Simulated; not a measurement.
System: HfV₂.

```cif
data_structure
_symmetry_space_group_name_H-M 'P 1'
_symmetry_Int_Tables_number 1
_cell_length_a 7.2904
_cell_length_b 7.2904
_cell_length_c 7.2904
_cell_angle_alpha 90.000
_cell_angle_beta 90.000
_cell_angle_gamma 90.000
_cell_volume 387.49
loop_
_atom_site_label
_atom_site_type_symbol
_atom_site_fract_x
_atom_site_fract_y
_atom_site_fract_z
_atom_site_occupancy
Hf1 Hf 0.50000 0.00000 0.00000 1
Hf2 Hf 0.00000 0.50000 0.00000 1
Hf3 Hf 0.00000 0.00000 0.50000 1
Hf4 Hf 0.50000 0.50000 0.50000 1
Hf5 Hf 0.75000 0.25000 0.25000 1
Hf6 Hf 0.25000 0.75000 0.25000 1
Hf7 Hf 0.25000 0.25000 0.75000 1
Hf8 Hf 0.75000 0.75000 0.75000 1
V1 V 0.12500 0.12500 0.12500 1
V2 V 0.62500 0.62500 0.12500 1
V3 V 0.62500 0.12500 0.62500 1
V4 V 0.12500 0.62500 0.62500 1
V5 V 0.12500 0.37500 0.37500 1
V6 V 0.62500 0.87500 0.37500 1
V7 V 0.62500 0.37500 0.87500 1
V8 V 0.12500 0.87500 0.87500 1
V9 V 0.37500 0.37500 0.12500 1
V10 V 0.87500 0.87500 0.12500 1
V11 V 0.87500 0.37500 0.62500 1
V12 V 0.37500 0.87500 0.62500 1
V13 V 0.37500 0.12500 0.37500 1
V14 V 0.87500 0.62500 0.37500 1
V15 V 0.87500 0.12500 0.87500 1
V16 V 0.37500 0.62500 0.87500 1
```

Space group Fd-3m; computed without spin polarisation.

Theory: DFT r2SCAN, scalar-relativistic, plane waves, PAW.

**What will maps of the valence pseudo-density and electron localisation function show?**

V–V (2.58 Å): ρ is about 0.31 e/Å³ halfway; the ELF is about 0.25 at the midpoint; no localised pair shows between them.
Hf–V (3.02 Å): ρ is about 0.21 e/Å³ halfway; the ELF is about 0.30 at the midpoint (no shared electron pair shows on this line).
Hf–Hf (3.16 Å): the density is about 0.18 e/Å³ at the midpoint; the ELF is about 0.20 at the midpoint (no localised pair shows between them).
Bader's partition of the density gives Hf +0.91 and V −0.45 e.

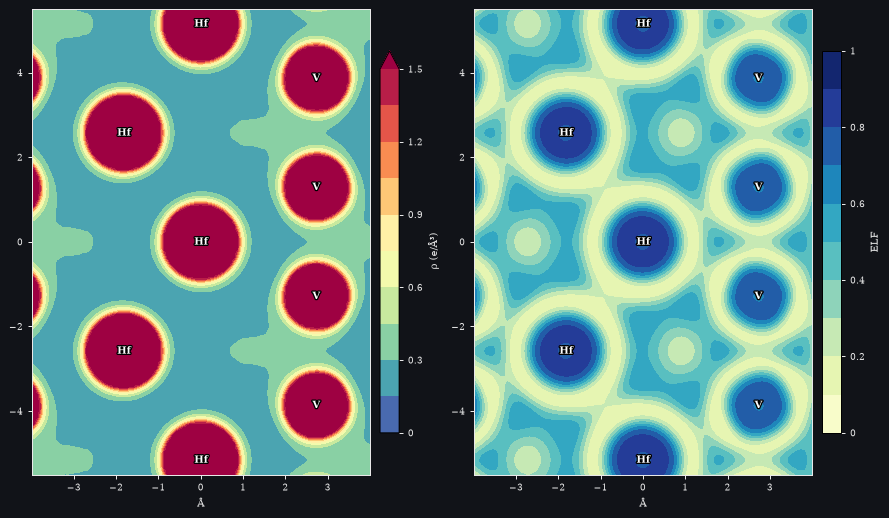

Computed valence pseudo-density and electron localisation function on the (101) plane of the conventional cell, in this order. 

In a PAW calculation such maps are meaningful between the atoms, not at the nuclei.

The r2SCAN single point behind this (6 atoms in its input) took 12 s (wall time) on 4 threads of AMD EPYC 9R45 (Zen 5), with a peak memory of 1 GiB. The command was `dft run input.yaml --threads 4 --pin off --max-ram 10240MiB --backend cpu --events-out ev --progress --plain --runs-dir out`. The host was shared, and the program was a development build.
